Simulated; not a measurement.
# V3S4: one candidate structure, part 2 of 2

Where does V3S4 go from the start given, structure reported for this formula (C2/m, No. 12)?

DFT PBE, scalar-relativistic, plane waves, PAW.

## Step 4: Relaxing cell and atoms

input.yaml reads:

```yaml
crystal:
  lattice:
    - [6.3081460801, -1.6234412559, 0.0]
    - [6.3081460801, 1.6234412559, 0.0]
    - [-2.5160628769, 0.0, 5.2949725979]
  atoms:
    - { symbol: V, position: [0.7419503199, 0.7419503199, 0.6814252898] }
    - { symbol: V, position: [0.2580496801, 0.2580496801, 0.3185747102] }
    - { symbol: V, position: [0.0, 0.0, 0.0], spin: 1.66 }
    - { symbol: S, position: [0.1097215885, 0.1097215885, 0.4486093062] }
    - { symbol: S, position: [0.8902784115, 0.8902784115, 0.5513906938] }
    - { symbol: S, position: [0.640429452, 0.640429452, 0.9802946691] }
    - { symbol: S, position: [0.359570548, 0.359570548, 0.0197053309] }
basis:
  ecutwfc: 420
kpoints:
  mp_grid: { grid: [12, 12, 8] }
hamiltonian:
  xc: pbe
scf:
  occupations: { method: gaussian, width: 0.1 }
output:
  forces: true
  stress: true
  eigenvalues: true
  populations: true
  write_density: true
  write_potential: true
  elf: true
  volumetric_format: npy
magnetization:
  spin_polarized: true
relax:
  adjacent_minimum: "off"
  f_tol: 0.01
  max_steps: 80
  cell: { stress_tol: 0.05 }
```

Run with:

```
dft run input.yaml --threads 4 --pin off --max-ram 10240MiB --backend cpu --events-out ev --progress --plain --runs-dir out
```

The log of the run:

```text
Warning: RAYON_NUM_THREADS=4 ignored (pool sized by the plan → 4); use --threads N
basis.fft_grid_basis auto: the FFT boxes are laid along the combinations [[1, -1, 0], [0, 1, 0], [0, 0, 1]] of the cell's own vectors, 3.247, 6.514 and 5.862 Å long. The dense box has 24×45×40 points. Along the cell's own vectors, as sized, it would have 45×45×40, 1.88 times as many. Of the 4 symmetry operations that the crystal satisfies within crystal.symmetry.tolerance (time reversal apart; of a slab, those that keep its plane) the dense box along the cell's own vectors carries 4, and the one as laid loses 2 of those. basis.fft_grid_basis: typed keeps the cell's own vectors: state it where this run's energies or levels are differenced outside the engine with another run's, or held beside a run that keeps those vectors. Those combinations have planes normal to reciprocal vector 3, as the cell's own vectors have. Each planar average written beside output.write_density, output.write_potential has a row for each plane of the box: 40. The volumetric files lie along those combinations, not along the cell's own vectors: a cube or XSF file states them, and fields.json those of NumPy files.
Engine: dft, x86_64-unknown-linux-gnu
Pseudopotentials: kind: paw
Pseudopotential: V, paw, valence charge 13, recommended cutoff 420 eV (normal), V.paw
Pseudopotential: S, paw, valence charge 6, recommended cutoff 420 eV (normal), S.paw
Functional definition: PBE
  parameter kappa = 0.804
  parameter beta = 0.06672455060314922
  exchange = pbe_x(kappa = kappa, mu = beta*pi^2/3)
  correlation = pbe_c(beta = beta)
Crystal: 7 atoms, lattice volume = 108.451 Å³
Basis set: ecut = 420 eV, 2125 PW (Γ), FFT grids on a1−a2, a2, a3, exchange–correlation on 48×90×80 points (8 copies of the dense FFT grid, shifted against one another)
Bands: 40, of which v1, the nominal top of the filled ones, is band 32 counted from 1 (31 counted from 0)
Symmetry: 4 space group operations
Space group: C2/m (ITA 12), of the structure as read, at distance tolerance 4.8e-5 Å
Magnetic group: BNS 12.58 (UNI 65), of the structure as read, at distance tolerance 4.8e-5 Å
k-points: 320 of 1152
Non-local potential: V, projectors of the file, l = 0: 3, l = 1: 2, l = 2: 3, l = 3: 1
Non-local potential: S, projectors of the file, l = 0: 2, l = 1: 2, l = 2: 2
PAW form: soft (Blöchl's): semilocal exchange-correlation on the pseudo side does not see the compensation charge
PAW one-centre angular grid: V, 590 points (default); XC on 64 Gauss nodes
PAW one-centre angular grid: S, 110 points (default); XC on 64 Gauss nodes
Initial density: superposition of atomic densities (chi_scale 0.1, normalization cell, long waves kept (reshape's long-wave potential 0.04 eV rms))
Starting moments: Σ|m| = 1.66 μB on 1 of 7 sites
Initial wavefunctions: pseudopotential atomic-orbital guess
Functional: x = pbe(κ = 0.804, μ = 0.2195149727645171), c = pbe(β = 0.06672455060314922)
SCF iter   1: F=—  HF=-12357.293195 eV  |F-HF|=—  |Δ(HF+E_count)|=         —  Δρ=7.11e-2 (↑7.11e-2 ↓6.47e-2)  dr2=4.82e1  dr2_m=1.05e-1  M=1.336 μB ∫|m|=1.715 μB  β_m=0.30  ethr=3.10e-3  ⟨swp⟩=6.2  Hψ=97429  notcnv=0
Mixer restart at iter 1: flushing history
preconditioner: auto → Kerker (q_TF=auto, 2.492 Å⁻¹)  [metal: Δε(μ)=0.001 eV  Ē_g=6.280 eV  σ=0.100 eV  W_gap=0.00  n_scr=34 (ndim 8)  ℏωp=22.3 eV  f_vac=0.000  D(μ)=5.17/eV (n_scr^D=44)]
spin=Collinear: Kerker preconditioning applied to the charge; magnetization (m = ρ↑ − ρ↓) channel mixes plain (no charge-response kernel on spin).
SCF iter   2: F=—  HF=-12353.386648 eV  |F-HF|=—  |Δ(HF+E_count)|=    3.91e0  Δρ=3.20e-2 (↑3.20e-2 ↓2.68e-2)  dr2=5.59e0  dr2_m=1.03e-1  M=1.746 μB ∫|m|=1.895 μB  β_m=0.29  ethr=3.10e-3  ⟨swp⟩=3.1  Hψ=55071  notcnv=0  defer=1266
SCF iter   3: F=—  HF=-12353.176884 eV  |F-HF|=—  |Δ(HF+E_count)|=   2.10e-1  Δρ=2.08e-2 (↑2.08e-2 ↓1.75e-2)  dr2=3.77e0  dr2_m=5.28e-2  M=1.764 μB ∫|m|=1.935 μB  β_m=0.60  ethr=3.10e-3  ⟨swp⟩=2.5  Hψ=40104  notcnv=0  defer=1221
SCF iter   4: F=—  HF=-12352.711546 eV  |F-HF|=—  |Δ(HF+E_count)|=   4.65e-1  Δρ=8.17e-3 (↑8.17e-3 ↓6.67e-3)  dr2=7.92e-1  dr2_m=6.94e-3  M=1.892 μB ∫|m|=2.114 μB  β_m=0.71  ethr=3.10e-3  ⟨swp⟩=2.7  Hψ=41117  notcnv=0  defer=1227
SCF iter   5: F=—  HF=-12352.557512 eV  |F-HF|=—  |Δ(HF+E_count)|=   1.54e-1  Δρ=3.82e-3 (↑3.82e-3 ↓2.94e-3)  dr2=1.18e-1  dr2_m=6.61e-4  M=1.942 μB ∫|m|=2.219 μB  β_m=0.76  ethr=1.26e-3  ⟨swp⟩=2.9  Hψ=43703  notcnv=0  defer=1097
SCF iter   6: F=—  HF=-12352.559283 eV  |F-HF|=—  |Δ(HF+E_count)|=         —  Δρ=2.27e-3 (↑2.14e-3 ↓2.27e-3)  dr2=4.77e-2  dr2_m=1.27e-4  M=1.944 μB ∫|m|=2.240 μB  β_m=0.76  ethr=1.87e-4  ⟨swp⟩=2.5  Hψ=42692  notcnv=0  defer=1013
Mixer restart at iter 6: flushing history
SCF iter   7: F=—  HF=-12352.560725 eV  |F-HF|=—  |Δ(HF+E_count)|=   1.44e-3  Δρ=3.56e-3 (↑3.56e-3 ↓2.72e-3)  dr2=5.12e-2  dr2_m=4.33e-4  M=1.955 μB ∫|m|=2.250 μB  β_m=0.46  ethr=7.56e-5  ⟨swp⟩=2.2  Hψ=40866  notcnv=0  defer=1005
SCF iter   8: F=—  HF=-12352.556037 eV  |F-HF|=—  |Δ(HF+E_count)|=   4.69e-3  Δρ=8.94e-4 (↑8.94e-4 ↓6.93e-4)  dr2=4.77e-3  dr2_m=4.73e-5  M=1.948 μB ∫|m|=2.245 μB  β_m=0.76  ethr=7.56e-5  ⟨swp⟩=2.0  Hψ=34759  notcnv=0  defer=988
SCF iter   9: F=—  HF=-12352.556587 eV  |F-HF|=—  |Δ(HF+E_count)|=   5.50e-4  Δρ=6.97e-4 (↑6.97e-4 ↓3.38e-4)  dr2=2.02e-3  dr2_m=6.43e-5  M=1.947 μB ∫|m|=2.249 μB  β_m=0.69  ethr=7.58e-6  ⟨swp⟩=2.0  Hψ=35829  notcnv=0  defer=988
SCF iter  10: F=—  HF=-12352.556794 eV  |F-HF|=—  |Δ(HF+E_count)|=   2.07e-4  Δρ=1.67e-4 (↑1.67e-4 ↓1.44e-4)  dr2=2.83e-4  dr2_m=1.44e-6  M=1.946 μB ∫|m|=2.249 μB  β_m=0.84  ethr=3.20e-6  ⟨swp⟩=2.0  Hψ=41953  notcnv=0  defer=991
SCF iter  11: F=—  HF=-12352.556775 eV  |F-HF|=—  |Δ(HF+E_count)|=   1.87e-5  Δρ=2.57e-4 (↑2.57e-4 ↓9.22e-5)  dr2=1.80e-4  dr2_m=7.79e-6  M=1.944 μB ∫|m|=2.247 μB  β_m=0.92  ethr=4.49e-7  ⟨swp⟩=2.0  Hψ=35785  notcnv=0  defer=990
SCF iter  12: F=—  HF=-12352.556809 eV  |F-HF|=—  |Δ(HF+E_count)|=   3.40e-5  Δρ=8.45e-5 (↑8.45e-5 ↓2.45e-5)  dr2=1.66e-5  dr2_m=1.15e-6  M=1.944 μB ∫|m|=2.247 μB  β_m=0.96  ethr=2.86e-7  ⟨swp⟩=2.0  Hψ=30977  notcnv=0  defer=986
SCF iter  13: F=—  HF=-12352.556849 eV  |F-HF|=—  |Δ(HF+E_count)|=   4.00e-5  Δρ=9.43e-6 (↑9.43e-6 ↓8.89e-6)  dr2=7.11e-7  dr2_m=7.12e-9  M=1.944 μB ∫|m|=2.248 μB  β_m=0.98  ethr=2.64e-8  ⟨swp⟩=2.0  Hψ=42055  notcnv=0  defer=986
SCF iter  14: F=—  HF=-12352.556849 eV  |F-HF|=—  |Δ(HF+E_count)|=   8.29e-8  Δρ=3.20e-6 (↑2.22e-6 ↓3.20e-6)  dr2=5.19e-8  dr2_m=9.81e-10  M=1.944 μB ∫|m|=2.247 μB  β_m=0.99  ethr=1.13e-9  ⟨swp⟩=2.0  Hψ=35310  notcnv=0  defer=986
SCF iter  15: F=-12352.556849 eV  HF=-12352.556849 eV  |F-HF|=2.42e-8  |Δ(HF+E_count)|=   5.15e-9  Δρ=2.11e-6 (↑2.11e-6 ↓1.53e-6)  dr2=2.62e-8  dr2_m=3.38e-10  M=1.944 μB ∫|m|=2.247 μB  ethr=8.24e-11  ⟨swp⟩=12.8  Hψ=161049  notcnv=0
SCF 1 converged in 15 iterations: F = -12352.556849 eV  dr2 = 2.62e-8
relax step   1: F+E_penalty+E_count = -12352.55684918 eV  Δ(F+E_penalty+E_count) = +0.000e0 eV  max|allowed force component| = 2.979e-2 eV/Å  Δτ_max = 0.0000 Å  P = -0.033 GPa  Ω = 108.451 Å³  (15 SCF iters, dr2 threshold 1.00e-7 eV, accepted)
[... 17 lines left out ...]
relax step   2: F+E_penalty+E_count = -12352.55707316 eV  Δ(F+E_penalty+E_count) = -2.240e-4 eV  max|allowed force component| = 6.973e-3 eV/Å  Δτ_max = 0.0040 Å  P = +0.030 GPa  Ω = 108.392 Å³  energy of the carried Pulay correction = +1.314e-5 eV  (9 SCF iters, dr2 threshold 5.87e-8 eV, accepted)
[... 14 lines left out ...]
relax step   3: F+E_penalty+E_count = -12352.55709869 eV  Δ(F+E_penalty+E_count) = -2.553e-5 eV  max|allowed force component| = 2.683e-3 eV/Å  Δτ_max = 0.0009 Å  P = +0.010 GPa  Ω = 108.417 Å³  energy of the carried Pulay correction = +7.447e-6 eV  (9 SCF iters, dr2 threshold 1.01e-8 eV, accepted)
[... 11 lines left out ...]
relax step   4: F+E_penalty+E_count = -12352.55709207 eV  Δ(F+E_penalty+E_count) = +6.622e-6 eV  max|allowed force component| = 2.685e-3 eV/Å  Δτ_max = 0.0000 Å  P = +0.010 GPa  Ω = 108.417 Å³  stress off target by 2.15e-2 GPa  SCF on the basis re-selected at this cell (its energy is not comparable with the rows above)  (5 SCF iters)
basis re-selected at this cell: Δ(F+E_penalty+E_count) = +6.622e-6 eV, ΔP = -0.000 GPa vs the last step (what re-selecting the basis moved, of the pressure what is left beyond the Pulay correction that the steps carried, after the strain that the cell walked since its last selection, with what the two solves' SCF thresholds leave and, on support functions, any second-order correction that the steps lacked; it is no measure of the basis error at this ecutwfc). This SCF's stress stands 2.15e-2 GPa from its target on what of the cell is left free (relax.cell.stress_tol is 5.00e-2 GPa) and its largest allowed force component is 2.68e-3 eV/Å (relax.f_tol is 1.00e-2 eV/Å): within both
SCF converged after 5 iterations
Magnetization: 1.9447 μB (32.4724 up, 30.5276 down)
Absolute magnetization: 2.2910 μB (∫|ρ↑−ρ↓|, with the PAW one-centre terms)
Spin contamination: 0.1279 ħ² per cell (⟨S²⟩ above its minimum at these occupations)
Per-site moments (μB) at R_I (Å): [(0.04115228784355532, 0.9497899435637501), (0.041152287843555214, 0.9497899435637502), (1.519078205081455, 0.9864108746025485), (-0.013997317066305399, 0.9497899435637502), (-0.01399731706630553, 0.9497899435637501), (-0.019190252819508487, 1.0076391697715157), (-0.019190252819508386, 1.0076391697715157)]
Free energy (F): -12352.557092 eV
Harris-Foulkes:  -12352.557092 eV  (|F-HF|=4.91e-11)
Internal energy: -12352.546619 eV  (E = F + TS)
E sigma→0 (E₀):  -12352.551855 eV
Entropy (-TS):   -0.010473 eV (-1.496 meV/atom)
Fermi energy:    11.755304 eV
--- Per-component energies (eV) ---
  E_band       = -552.374842
  E_kinetic    = 1443.171383
  E_local      = -4538.354772  (includes V_loc(G=0)·N_el)
  E_nonlocal   = -22.169956
  E_hartree    = 2015.291445
  E_xc         = -782.745241
  E_vxc        = -850.078341  (∫ρ·V_xc dr)
  E_paw        = -5741.292340  (= ΣΔE_a)
  E_vpaw       = -615.526815  (= ΣTr[D̂ρ^β])
  E_aug_tail   = 0.000803  (compensation charges beyond the density's cutoff)
  E_ewald      = -4726.447940
  E_smearing   = -0.010473  (= −TS)
  E_closure    = 0.000000  (closes the sum)
  Σ components = -12352.557092   (vs F -12352.557092, Δ=0.00e0)
--- Forces (eV/Å), atoms counted from 1 ---
  atom   1  V      0.00255475    -0.00000000     0.00010748
  atom   2  V     -0.00255475     0.00000000    -0.00010748
  atom   3  V     -0.00000000     0.00000000     0.00000000
  atom   4  S      0.00030418     0.00000000     0.00268495
  atom   5  S     -0.00030418    -0.00000000    -0.00268495
  atom   6  S     -0.00173842     0.00000000     0.00172155
  atom   7  S      0.00173842    -0.00000000    -0.00172155
  max |Σ_I F_I| component: 4.34e-19 eV/Å
--- Stress (GPa, compression-positive) ---
        0.014309       0.000000      -0.007193
        0.000000       0.001421      -0.000000
       -0.007193      -0.000000       0.014272
  P = ⅓ Tr σ = 0.0100 GPa (0.100 kbar)
--- Band table (eV; the first three rows and the last of 640) ---
  k-point 0 ↑: bands = ["-53.4301", "-52.7850", "-52.7385", "-27.3043", "-27.3025", "-27.2769", "-26.8204", "-26.6926", "-26.6873", "-26.5855", "-26.5107", "-26.4472", "-3.5069", "-1.6724", "-1.6147", "-1.4139", "4.5632", "5.0325", "5.3993", "7.4299", "7.7904", "8.0765", "8.2088", "8.8355", "9.0247", "9.9624", "9.9999", "10.4365", "10.7194", "10.7522", "10.8922", "11.0837", "11.3658", "11.7738", "12.6019", "12.8702", "12.9358", "13.1451", "13.4063", "14.1896"]
[... 3 lines left out ...]
--- Relaxed structure (3 steps of the walk, 3 accepted, 1 SCFs on fresh bases) ---
  F+E_penalty+E_count = -12352.55709207 eV   max|allowed force component| = 2.685e-3 eV/Å   (the final SCF, on the basis selected at the relaxed cell)
  cell:  # Å, volume = 108.4173 Å³
    - [6.305034739635872, -1.6238031737868617, 0.0038078307839273617]
    - [6.305034739635872, 1.6238031737868617, 0.0038078307839273617]
    - [-2.5116256480308357, -1.9983249650775178e-19, 5.293262497592896]
  atoms:
    - { symbol: V, position: [0.7419965366451516, 0.7419965366451516, 0.681073605142566] }
    - { symbol: V, position: [0.25800346335484836, 0.25800346335484836, 0.31892639485743396] }
    - { symbol: V, position: [5.524500400222901e-21, 5.524500400222901e-21, -2.2731122009025985e-36] }
    - { symbol: S, position: [0.10965371260821888, 0.10965371260821888, 0.4490302253056291] }
    - { symbol: S, position: [0.8903462873917812, 0.8903462873917812, 0.550969774694371] }
    - { symbol: S, position: [0.6406777989678039, 0.6406777989678039, 0.9808102407292164] }
    - { symbol: S, position: [0.3593222010321962, 0.3593222010321962, 0.019189759270783792] }
--- Löwdin populations: 7 sites ---
  site symbol       q [e]    m [muB]
     0      V     12.4560     0.0569
     1      V     12.4560     0.0569
     2      V     12.3363     1.9204
     3      S      6.2332    -0.0266
     4      S      6.2332    -0.0266
     5      S      6.3754    -0.0438
     6      S      6.3754    -0.0438
  spilling = 0.008482 (of n_electrons = 63.000000)
```

It took 5.6 min on 4 threads of Intel Xeon Platinum 8259CL at 2.50GHz (Skylake/Cascade Lake), shared host; peak memory 2 GiB.

Relaxation path:

| step | E - E(step 1) (eV/cell) | largest force component (eV/Å) | pressure (GPa) | volume (Å³) |
| --- | --- | --- | --- | --- |
| 1 | 0.0000 | 0.0298 | -0.03 | 108.45 |
| 2 | -0.0002 | 0.0070 | 0.03 | 108.39 |
| 3 | -0.0002 | 0.0027 | 0.01 | 108.42 |
| 4 | -0.0002 | 0.0027 | 0.01 | 108.42 |

Step 1 is the start. Step 4 repeats the geometry before it on a plane-wave basis chosen anew for that cell, so its energy need not be comparable with the rows above.

Lengths and angles in the start's conventional setting:

|  | before | after | change |
| --- | --- | --- | --- |
| a (Å) | 12.616 | 12.610 | 0.0 % |
| b (Å) | 3.247 | 3.248 | 0.0 % |
| c (Å) | 5.862 | 5.859 | -0.1 % |
| β (°) | 115.42 | 115.35 | -0.1 % |
| volume (Å³/atom) | 15.49 | 15.49 | 0.0 % |
| shortest distance (Å) | 2.304 | 2.303 | -0.1 % |
| space group (0.01 Å) | C2/m | C2/m | same |

Forces and stress were held to the start's 4 operations: a distortion of lower symmetry was not tested.

Per atom:

| atom | moment in the atom's sphere (μB) | Löwdin electrons |
| --- | --- | --- |
| V1 | 0.04 | 12.46 |
| V2 | 0.04 | 12.46 |
| V3 | 1.52 | 12.34 |
| S4 | -0.01 | 6.23 |
| S5 | -0.01 | 6.23 |
| S6 | -0.02 | 6.38 |
| S7 | -0.02 | 6.38 |

The Löwdin counts miss 0.53 of the 63 electrons, which the atomic orbitals do not span, so they are no charges.

Axes a, b and c in the maps are those of this run's conventional cell (a, b, c = 12.610, 3.248, 5.859 Å).

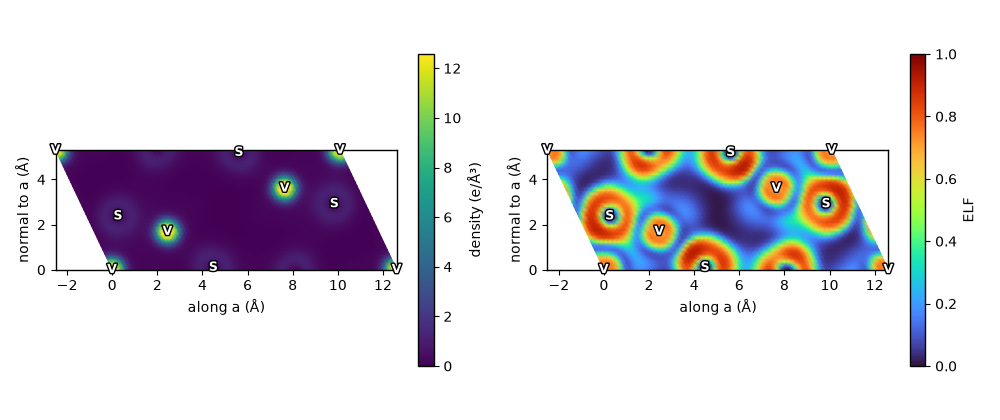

Density (left) and ELF (right) in a lattice plane of the grid's cell (edges 12.61 and 5.86 Å, at 0.000 of the third edge), which holds V and S. Only atoms in the plane are labelled; the density scale stops at 12.58 e/Å³. Both are smooth fields of the valence electrons: close to the nuclei they are not physical.

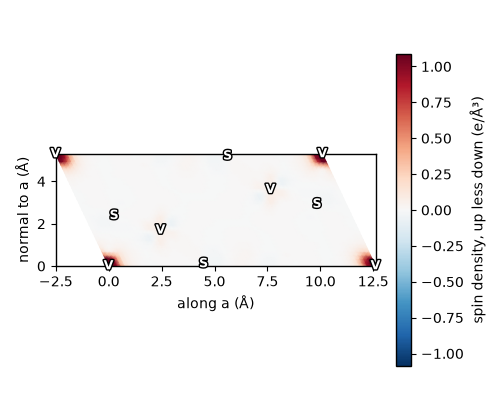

Spin density in a lattice plane of the grid's cell (edges 12.61 and 5.86 Å, at 0.000 of the third edge), which holds V and S.

The highest ELF values outside the cores: 0.92 in the shell around S, 0.8 Å from S; 0.91 beside S, off the lines to its neighbours, 0.8 Å from S; 0.87 on the S–V line, 0.8 Å from S.

## Step 5: Results

This closing draws on all 2 parts. Changes of volume or cell count from the first structure of part 1.

Formation energies count from the elements, computed with the same settings in runs not shown here.

| quantity | value |
| --- | --- |
| cell (conventional) | a = 12.610 Å, b = 3.248 Å, c = 5.859 Å, α = 90.00°, β = 115.35°, γ = 90.00° |
| space group | C2/m (No. 12) |
| volume | 15.49 Å³/atom |
| gap on the mesh | none (metal) |
| formation energy from the elements | -1.011 eV/atom |
| largest moment | 1.52 μB |

**Reading.** The space group stayed C2/m, and from the first guess the volume went from 15.62 to 15.49 Å³/atom. With -1.01 eV/atom it lies under the elements, which doesn't yet make it stable against other compounds of them.
